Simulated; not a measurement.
# Field-gradient calculation, with input and output: MnSi27C26 (part 1 of 3)

MnSi27C26 (defect cell, 54 atoms in the cell), computed with DFT, PBE, plane waves, PAW, spin-polarised.

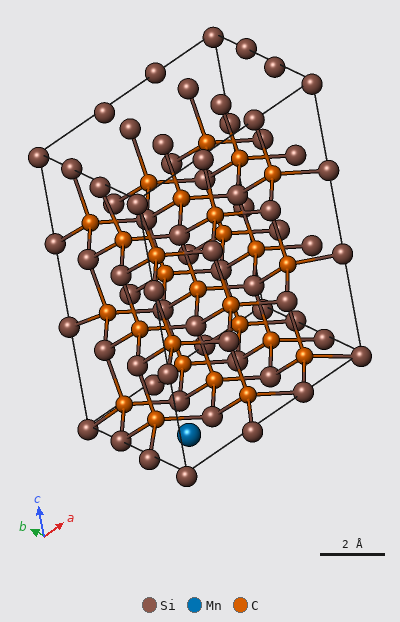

Fig. 1: The structure (ball-and-stick view of the cell of the calculation, seen slightly off an axis). An atom can appear more than once, as a periodic image.

The input
```yaml
crystal:
  lattice:
    - [0.0, 6.537, 6.537]
    - [6.537, 0.0, 6.537]
    - [6.537, 6.537, 0.0]
  atoms:
    - { symbol: Si, position: [-0.0096482458, -0.0096482458, -0.0096387277] }
    - { symbol: Si, position: [-0.0117492024, -0.0117492024, 0.3679422628] }
    - { symbol: Si, position: [-0.000276359, -0.000276359, 0.6674920045] }
    - { symbol: Si, position: [-0.0110288368, 0.3660690683, -0.0111329534] }
    - { symbol: Si, position: [-0.0007755274, 0.3337701742, 0.3342114456] }
    - { symbol: Si, position: [-0.0006481036, 0.3336545188, 0.6661606993] }
    - { symbol: Si, position: [-0.0001173448, 0.6670652436, 9.1161e-05] }
    - { symbol: Si, position: [-0.0001786455, 0.6667415597, 0.3333881744] }
    - { symbol: Si, position: [-0.0001354713, 0.6666605363, 0.6671666158] }
    - { symbol: Si, position: [0.3660690683, -0.0110288368, -0.0111329534] }
    - { symbol: Si, position: [0.3337701742, -0.0007755274, 0.3342114456] }
    - { symbol: Si, position: [0.3336545188, -0.0006481036, 0.6661606993] }
    - { symbol: Si, position: [0.333281592, 0.333281592, -9.97e-05] }
    - { symbol: Si, position: [0.3332969536, 0.3332969536, 0.3333732124] }
    - { symbol: Si, position: [0.3333435605, 0.3333435605, 0.6668854856] }
    - { symbol: Si, position: [0.3340757957, 0.6660144386, -0.0005154163] }
    - { symbol: Si, position: [0.3342175452, 0.666054881, 0.3338796353] }
    - { symbol: Si, position: [0.3332976367, 0.6663883977, 0.6669679638] }
    - { symbol: Si, position: [0.6670652436, -0.0001173448, 9.1161e-05] }
    - { symbol: Si, position: [0.6667415597, -0.0001786455, 0.3333881744] }
    - { symbol: Si, position: [0.6666605363, -0.0001354713, 0.6671666158] }
    - { symbol: Si, position: [0.6660144386, 0.3340757957, -0.0005154163] }
    - { symbol: Si, position: [0.666054881, 0.3342175452, 0.3338796353] }
    - { symbol: Si, position: [0.6663883977, 0.3332976367, 0.6669679638] }
    - { symbol: Si, position: [0.6668967306, 0.6668967306, -1.97257e-05] }
    - { symbol: Si, position: [0.6668279354, 0.6668279354, 0.3334217461] }
    - { symbol: Si, position: [0.6667823942, 0.6667823942, 0.6665448404] }
    - { symbol: Mn, position: [0.0839821871, 0.0839821871, 0.0862489077], spin: 3.0 }
    - { symbol: C, position: [0.0842593832, 0.0842593832, 0.4209385218] }
    - { symbol: C, position: [0.0842729198, 0.0842729198, 0.7445303028] }
    - { symbol: C, position: [0.0838759358, 0.4204379048, 0.0848710154] }
    - { symbol: C, position: [0.0833401215, 0.4169009443, 0.4165642326] }
    - { symbol: C, position: [0.0840162854, 0.4203610172, 0.7440975369] }
    - { symbol: C, position: [0.0848025064, 0.7445352003, 0.084064447] }
    - { symbol: C, position: [0.0849093888, 0.7437701437, 0.4207056963] }
    - { symbol: C, position: [0.0830994642, 0.7499142174, 0.7503639194] }
    - { symbol: C, position: [0.4204379048, 0.0838759358, 0.0848710154] }
    - { symbol: C, position: [0.4169009443, 0.0833401215, 0.4165642326] }
    - { symbol: C, position: [0.4203610172, 0.0840162854, 0.7440975369] }
    - { symbol: C, position: [0.4164419013, 0.4164419013, 0.0834355941] }
    - { symbol: C, position: [0.4164565937, 0.4164565937, 0.4170366842] }
    - { symbol: C, position: [0.4162600624, 0.4162600624, 0.7504602975] }
    - { symbol: C, position: [0.4206718993, 0.7439040021, 0.0844709855] }
    - { symbol: C, position: [0.4167929847, 0.7498044705, 0.4169480378] }
    - { symbol: C, position: [0.416780204, 0.7498718344, 0.7499950409] }
    - { symbol: C, position: [0.7445352003, 0.0848025064, 0.084064447] }
    - { symbol: C, position: [0.7437701437, 0.0849093888, 0.4207056963] }
    - { symbol: C, position: [0.7499142174, 0.0830994642, 0.7503639194] }
    - { symbol: C, position: [0.7439040021, 0.4206718993, 0.0844709855] }
    - { symbol: C, position: [0.7498044705, 0.4167929847, 0.4169480378] }
    - { symbol: C, position: [0.7498718344, 0.416780204, 0.7499950409] }
    - { symbol: C, position: [0.7501616799, 0.7501616799, 0.0832641851] }
    - { symbol: C, position: [0.7503802906, 0.7503802906, 0.4164352625] }
    - { symbol: C, position: [0.7501152316, 0.7501152316, 0.750132762] }
magnetization:
  spin_polarized: true
kpoints:
  mp_grid: { grid: [3, 3, 3] }
scf:
  occupations: { method: fermi_dirac, width: 0.01 }
  n_extra_bands: 16
hamiltonian:
  xc: pbe
  pseudopotentials: { kind: paw }
output:
  forces: true
  stress: true
  populations: true
  efg: { quadrupole_moments_barn: { Mn: 0.33 }, contact_densities: true }
```

Command:
```bash
dft run input.yaml --threads 4 --pin off --max-ram 8192MiB --backend cpu --events-out ev --progress --plain --runs-dir out
```

Log
```
Warning: the band count 130 (scf.n_extra_bands) hosts the net moment |M| = 3.0000 μB (N_el = 227) but caps the reachable moment at 2·n_bands − N_el = 33.0000 μB, below the 169 bands that the automatic rule leaves for it — a moment growing past the seed, or the majority channel's smearing tail, pins there with fewer empty majority states than that count leaves; raise or omit scf.n_extra_bands unless the cap is intended
scf.n_extra_bands = 16 over 114 filled bands (N_el = 227.0): the run solves 130 bands
Engine: dft, aarch64-unknown-linux-gnu
Pseudopotentials: kind: paw
Pseudopotential: Si, paw, valence charge 4, recommended cutoff 420 eV (normal), Si.paw
Pseudopotential: Mn, paw, valence charge 15, recommended cutoff 420 eV (normal), Mn.paw
Pseudopotential: C, paw, valence charge 4, recommended cutoff 420 eV (normal), C.paw
Functional definition: PBE
  parameter kappa = 0.804
  parameter beta = 0.06672455060314922
  exchange = pbe_x(kappa = kappa, mu = beta*pi^2/3)
  correlation = pbe_c(beta = beta)
Crystal: 54 atoms, lattice volume = 558.683 Å³
Basis set: ecut = 420 eV, 10969 PW (Γ), exchange–correlation on 128×128×128 points (8 copies of the dense FFT grid, shifted against one another)
Bands: 130, of which v1, the nominal top of the filled ones, is band 114 counted from 1 (113 counted from 0)
Symmetry: 2 space group operations
Space group: Cm (ITA 8), of the structure as read, at distance tolerance 8.2e-5 Å
Magnetic group: BNS 8.32 (UNI 39), of the structure as read, at distance tolerance 8.2e-5 Å
k-points: 10 of 27 (time reversal used)
Non-local potential: Si, projectors of the file, l = 0: 2, l = 1: 2, l = 2: 2
Non-local potential: Mn, projectors of the file, l = 0: 3, l = 1: 2, l = 2: 3, l = 3: 1
Non-local potential: C, projectors of the file, l = 0: 2, l = 1: 2, l = 2: 1
PAW form: soft (Blöchl's): semilocal exchange-correlation on the pseudo side does not see the compensation charge
PAW one-centre angular grid: Si, 110 points (default); XC on 64 Gauss nodes
PAW one-centre angular grid: Mn, 590 points (default); XC on 64 Gauss nodes
PAW one-centre angular grid: C, 110 points (default); XC on 64 Gauss nodes
Initial density: superposition of atomic densities (chi_scale 0.1, normalization cell, long waves kept (reshape's long-wave potential 0.26 eV rms))
Starting moments: Σ|m| = 3 μB on 1 of 54 sites
Initial wavefunctions: pseudopotential atomic-orbital guess
Functional: x = pbe(κ = 0.804, μ = 0.2195149727645171), c = pbe(β = 0.06672455060314922)
SCF iter   1: F=—  HF=-27635.740531 eV  |F-HF|=—  |Δ(HF+E_count)|=         —  Δρ=8.59e-2 (↑7.35e-2 ↓8.59e-2)  dr2=1.67e2  dr2_m=2.25e0  M=1.000 μB ∫|m|=1.801 μB  β_m=0.30  ethr=3.10e-3  ⟨swp⟩=6.0  Hψ=12026  notcnv=0  defer=27
Mixer restart at iter 1: flushing history
preconditioner: auto → Kerker (q_TF=auto, 2.348 Å⁻¹)  [metal: Δε(μ)=0.006 eV  Ē_g=10.184 eV  σ=0.010 eV  W_gap=0.15  n_scr=112 (ndim 8)  ℏωp=23.2 eV  f_vac=0.000  D(μ)=19.54/eV (n_scr^D=168)]
spin=Collinear: Kerker preconditioning applied to the charge; magnetization (m = ρ↑ − ρ↓) channel mixes plain (no charge-response kernel on spin).
SCF iter   2: F=—  HF=-27611.160346 eV  |F-HF|=—  |Δ(HF+E_count)|=    2.46e1  Δρ=5.22e-2 (↑4.73e-2 ↓5.22e-2)  dr2=6.51e1  dr2_m=1.49e0  M=1.000 μB ∫|m|=1.659 μB  β_m=0.52  ethr=3.10e-3  ⟨swp⟩=3.0  Hψ=5616  notcnv=0  defer=192
SCF iter   3: F=—  HF=-27595.144692 eV  |F-HF|=—  |Δ(HF+E_count)|=    1.60e1  Δρ=2.11e-2 (↑1.52e-2 ↓2.11e-2)  dr2=1.19e1  dr2_m=7.60e-2  M=1.000 μB ∫|m|=1.539 μB  β_m=0.52  ethr=3.10e-3  ⟨swp⟩=3.0  Hψ=5310  notcnv=0  defer=200
SCF iter   4: F=—  HF=-27594.898618 eV  |F-HF|=—  |Δ(HF+E_count)|=   2.46e-1  Δρ=1.17e-2 (↑1.17e-2 ↓8.26e-3)  dr2=2.83e0  dr2_m=7.34e-2  M=1.000 μB ∫|m|=1.444 μB  β_m=0.68  ethr=3.10e-3  ⟨swp⟩=3.5  Hψ=5416  notcnv=0  defer=200
SCF iter   5: F=—  HF=-27594.238646 eV  |F-HF|=—  |Δ(HF+E_count)|=   6.60e-1  Δρ=3.20e-3 (↑3.05e-3 ↓3.20e-3)  dr2=4.19e-1  dr2_m=8.42e-4  M=1.000 μB ∫|m|=1.475 μB  β_m=0.84  ethr=1.25e-3  ⟨swp⟩=3.1  Hψ=5547  notcnv=0  defer=210
SCF iter   6: F=—  HF=-27594.322010 eV  |F-HF|=—  |Δ(HF+E_count)|=   8.34e-2  Δρ=1.62e-3 (↑6.58e-4 ↓1.62e-3)  dr2=4.45e-2  dr2_m=3.85e-3  M=1.000 μB ∫|m|=1.597 μB  β_m=0.92  ethr=1.85e-4  ⟨swp⟩=3.0  Hψ=5290  notcnv=0  defer=210
SCF iter   7: F=—  HF=-27594.321552 eV  |F-HF|=—  |Δ(HF+E_count)|=   4.58e-4  Δρ=8.00e-4 (↑8.00e-4 ↓5.43e-4)  dr2=1.14e-2  dr2_m=2.54e-4  M=1.000 μB ∫|m|=1.677 μB  β_m=0.96  ethr=1.96e-5  ⟨swp⟩=3.0  Hψ=5230  notcnv=0  defer=210
SCF iter   8: F=—  HF=-27594.324509 eV  |F-HF|=—  |Δ(HF+E_count)|=   2.96e-3  Δρ=4.04e-4 (↑3.54e-4 ↓4.04e-4)  dr2=3.99e-3  dr2_m=5.79e-5  M=1.000 μB ∫|m|=1.684 μB  β_m=0.98  ethr=5.02e-6  ⟨swp⟩=2.4  Hψ=3345  notcnv=0  defer=210
SCF iter   9: F=—  HF=-27594.324761 eV  |F-HF|=—  |Δ(HF+E_count)|=   2.53e-4  Δρ=1.83e-4 (↑9.10e-5 ↓1.83e-4)  dr2=1.99e-4  dr2_m=5.53e-5  M=1.000 μB ∫|m|=1.683 μB  β_m=0.99  ethr=1.76e-6  ⟨swp⟩=2.7  Hψ=5048  notcnv=0  defer=210
SCF iter  10: F=—  HF=-27594.324857 eV  |F-HF|=—  |Δ(HF+E_count)|=   9.52e-5  Δρ=1.14e-4 (↑9.37e-5 ↓1.14e-4)  dr2=2.16e-4  dr2_m=1.26e-5  M=1.000 μB ∫|m|=1.683 μB  β_m=0.99  ethr=8.76e-8  ⟨swp⟩=2.5  Hψ=4961  notcnv=0  defer=210
SCF iter  11: F=—  HF=-27594.324867 eV  |F-HF|=—  |Δ(HF+E_count)|=   1.02e-5  Δρ=3.66e-5 (↑3.66e-5 ↓3.53e-5)  dr2=2.38e-5  dr2_m=1.20e-6  M=1.000 μB ∫|m|=1.683 μB  β_m=1.00  ethr=8.76e-8  ⟨swp⟩=2.9  Hψ=5020  notcnv=0  defer=210
SCF iter  12: F=—  HF=-27594.324694 eV  |F-HF|=—  |Δ(HF+E_count)|=   1.73e-4  Δρ=2.36e-5 (↑2.36e-5 ↓1.89e-5)  dr2=1.44e-5  dr2_m=6.37e-8  M=1.000 μB ∫|m|=1.682 μB  β_m=1.00  ethr=1.05e-8  ⟨swp⟩=2.8  Hψ=4910  notcnv=0  defer=210
SCF iter  13: F=—  HF=-27594.324694 eV  |F-HF|=—  |Δ(HF+E_count)|=   1.19e-7  Δρ=1.60e-5 (↑1.60e-5 ↓1.42e-5)  dr2=5.88e-6  dr2_m=5.00e-8  M=1.000 μB ∫|m|=1.682 μB  β_m=0.88  ethr=6.33e-9  ⟨swp⟩=2.0  Hψ=2711  notcnv=0  defer=210
SCF iter  14: F=—  HF=-27594.324694 eV  |F-HF|=—  |Δ(HF+E_count)|=   1.34e-8  Δρ=2.57e-6 (↑1.27e-6 ↓2.57e-6)  dr2=9.43e-8  dr2_m=9.42e-9  M=1.000 μB ∫|m|=1.682 μB  β_m=0.93  ethr=2.59e-9  ⟨swp⟩=2.1  Hψ=4877  notcnv=0  defer=210
SCF iter  15: F=—  HF=-27594.324694 eV  |F-HF|=—  |Δ(HF+E_count)|=   2.63e-9  Δρ=5.19e-7 (↑4.63e-7 ↓5.19e-7)  dr2=9.26e-9  dr2_m=3.21e-10  M=1.000 μB ∫|m|=1.682 μB  β_m=0.95  ethr=4.15e-11  ⟨swp⟩=2.1  Hψ=4864  notcnv=0  defer=210
SCF iter  16: F=-27594.324694 eV  HF=-27594.324694 eV  |F-HF|=3.53e-9  |Δ(HF+E_count)|=  2.40e-10  Δρ=4.71e-7 (↑2.32e-7 ↓4.71e-7)  dr2=3.95e-9  dr2_m=1.07e-10  M=1.000 μB ∫|m|=1.682 μB  ethr=4.08e-12  ⟨swp⟩=10.3  Hψ=12511  notcnv=0
SCF 1 converged in 16 iterations: F = -27594.324694 eV  dr2 = 3.95e-9
  greatest PAW one-centre occupation: 1.001 electrons in one spin orbital (limit 2), on the Mn atom at site 27 (counted from 0), in its partial waves of l = 1
```

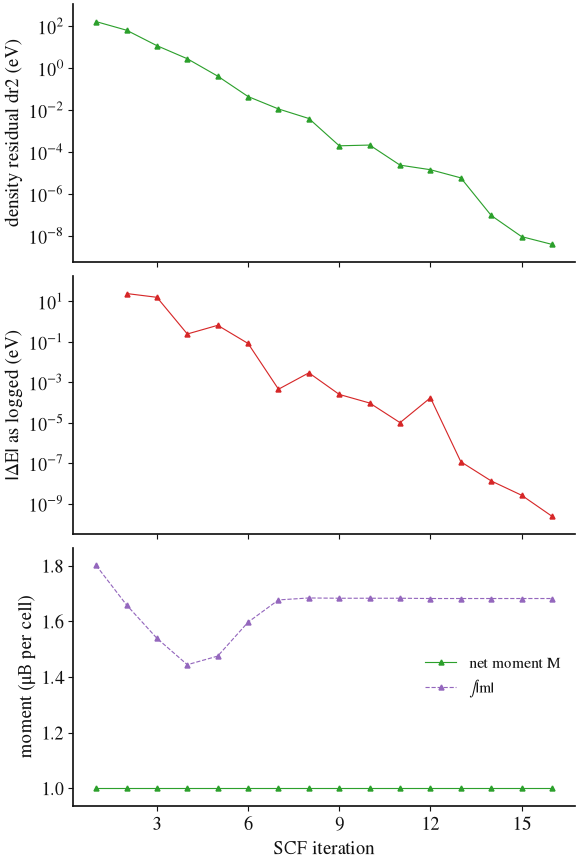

Fig. 2: Convergence of the self-consistent field: density residual dr2, size of the energy change and magnetic moment against the SCF iteration. The residual falls almost steadily, with no more than small rises. The net moment stays at 1.0 μB per cell.

```
SCF converged after 16 iterations
Magnetization: 1.0000 μB (114.0000 up, 113.0000 down)
Absolute magnetization: 1.6842 μB (∫|ρ↑−ρ↓|, with the PAW one-centre terms)
Spin contamination: 0.1469 ħ² per cell (⟨S²⟩ above its minimum at these occupations)
Per-site moments (μB) at R_I (Å): [(-0.011634239708148435, 0.7695126615434101), (-0.012465305042318341, 0.7671272212374383), (-0.001582279092987693, 0.766565967514961), (-0.01217211781456449, 0.7674440105792498), (-0.000913182038455815, 0.7765540707758262), (-0.0009364610371418102, 0.7764578036136617), (-0.0010327649642777775, 0.767247900098463), (-0.0009303061740073322, 0.7765145406309467), (-0.0013237974474684107, 0.7670867075646947), (-0.012172117814564459, 0.7674440105792498), (-0.0009131820384558136, 0.7765540707758262), (-0.000936461037141766, 0.7764578036136617), (-0.0009397687635884429, 0.7766732591312852), (-0.0006512036247751056, 0.7782226604705592), (-0.0009335456428741474, 0.7765735982578109), (-0.0009174542725223836, 0.7763060647587138), (-0.000927455127722011, 0.7764757443412967), (-0.0007453343045936234, 0.7783952129903292), (-0.0010327649642776929, 0.767247900098463), (-0.0009303061740073542, 0.7765145406309467), (-0.001323797447468419, 0.7670867075646947), (-0.0009174542725224378, 0.7763060647587138), (-0.0009274551277220118, 0.7764757443412967), (-0.0007453343045936171, 0.7783952129903292), (-0.0016750504294536055, 0.7668442859495792), (-0.0007486217870382235, 0.7785258846313932), (-0.0007328076584285654, 0.7784233480016252), (1.081599417043372, 0.8771821934379004), (0.0017637966926674904, 0.7678418813908726), (0.00121394327683056, 0.766565967514961), (0.005495445935939376, 0.7680509086922048), (-0.00035923360822091307, 0.777165844666174), (0.0032339657039750793, 0.7670867075646947), (0.004999227610112798, 0.767247900098463), (0.003353332297044675, 0.7671272212374383), (-0.00020626923821437707, 0.7774381774806743), (0.005495445935939168, 0.7680509086922048), (-0.0003592336082209486, 0.777165844666174), (0.003233965703975011, 0.7670867075646947), (-0.00038772855424138147, 0.7770910387207678), (-0.0003115942957389336, 0.7771743372321931), (-0.00027316915295885996, 0.7765735982578109), (0.0006348134000770972, 0.7668442859495792), (-0.0001705524900834899, 0.7765307130156343), (-0.0001590009045883887, 0.7768012469987718), (0.004999227610112769, 0.767247900098463), (0.003353332297044602, 0.7671272212374383), (-0.00020626923821443367, 0.7774381774806743), (0.0006348134000770857, 0.7668442859495792), (-0.00017055249008351972, 0.7765307130156343), (-0.00015900090458843163, 0.7768012469987718), (-0.00022003591320034495, 0.7775476461154465), (-0.00026333903451862284, 0.7766776663928066), (-0.00016270715950270312, 0.7776361055311765)]
Free energy (F): -27594.324694 eV
Harris-Foulkes:  -27594.324694 eV  (|F-HF|=3.53e-9)
Internal energy: -27594.323199 eV  (E = F + TS)
E sigma→0 (E₀):  -27594.323947 eV
Entropy (-TS):   -0.001495 eV (-0.028 meV/atom)
Fermi energy:    11.215568 eV
```

Timing: the run behind this (54 atoms in its input) took 2.7 min on 4 threads of Arm Neoverse V2, with a peak memory of 2.4 GiB. The machine was shared, so the time is rough. The program was a development build.
